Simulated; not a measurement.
# Zn interstitial in ZnS: how the atoms around it move

A Zn interstitial in ZnS, a crystal with space group F4̄3m: charge state −1, in a supercell of 55 atoms whose total spin moment was set to 1 μB. The atoms were relaxed with r²SCAN.

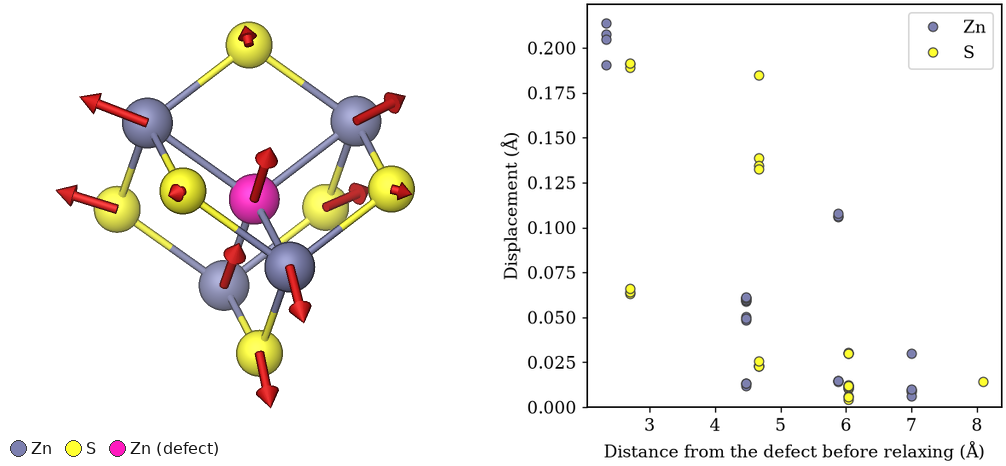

Left: the surroundings of the defect before relaxing, with arrows 6 times as long as the displacements. Right: how far each other atom moves.

The nearest neighbours of the Zn atom are four Zn. Their distance from it grows from 2.33 to 2.45 Å on average. They don't all do so alike: afterwards they lie between 2.38 and 2.47 Å away. Zn itself leaves the site's centre by 0.23 Å. The largest displacement of another atom is 0.21 Å; beyond 5.7 Å, half the shortest distance between a defect and its periodic image, no atom moves by more than 0.11 Å.

Measured cost: 3.4 min on 8 threads of Arm Neoverse V2, shared host (relaxation of atoms, r2SCAN, spin-polarised, Zn28S27, 55 atoms, charge -1, k-mesh 1×1×1, cutoff 500 eV).
